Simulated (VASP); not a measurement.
# How the atoms of SnSe₂ vibrate

SnSe₂ in the trigonal space group P3̄m1. Drawn are three of the zone-centre modes. The arrows give direction and relative size of each atom's displacement. Modes computed with PBEsol in VASP, at the computed lattice constants.

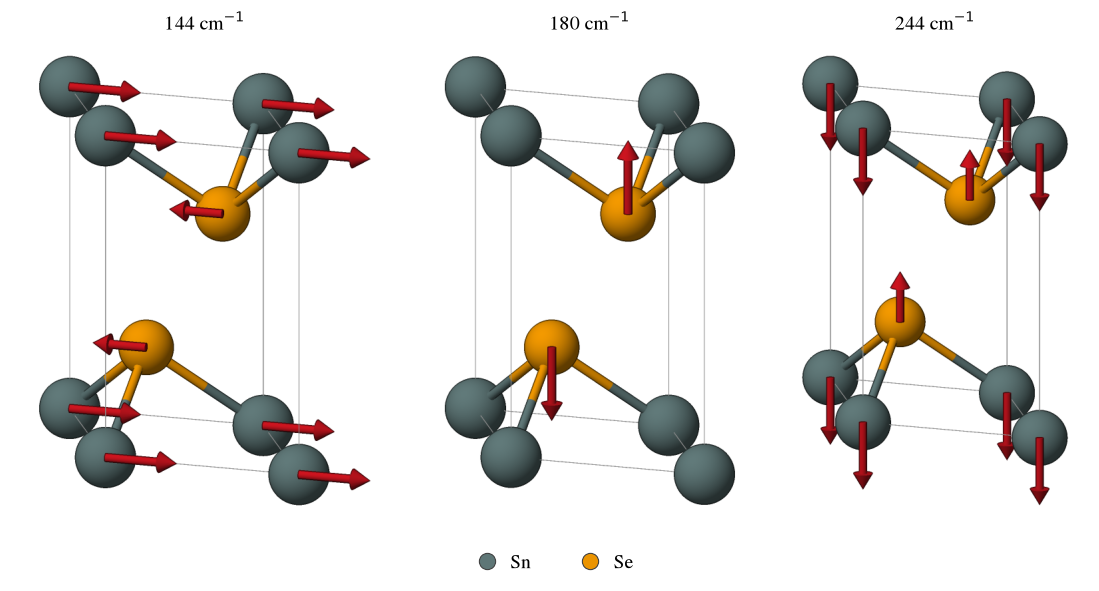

- The mode at 144 cm⁻¹ is twofold, so the motion can also point elsewhere; in it Sn has 57 % of the kinetic energy. It absorbs infrared light.
- The mode at 180 cm⁻¹: the Sn atom stays at rest and the Se atoms move. It absorbs no infrared light.
- The mode at 244 cm⁻¹: Sn has 57 % of the kinetic energy. It absorbs infrared light.
- For polar vibrations these are the transverse frequencies; the longitudinal partner, which the crystal's own electric field lifts, lies higher.

Its layers are held together partly by dispersion forces, which PBEsol leaves out, so spacings and soft modes between them are uncertain.

The run (VASP, DFPT phonons and dielectric response, PBEsol, SnSe2, 3 atoms, k-mesh 10×10×6, cutoff 450 eV) took 11 min on 4 MPI ranks of Intel Xeon Platinum 8375C at 2.90GHz (Ice Lake), shared host.
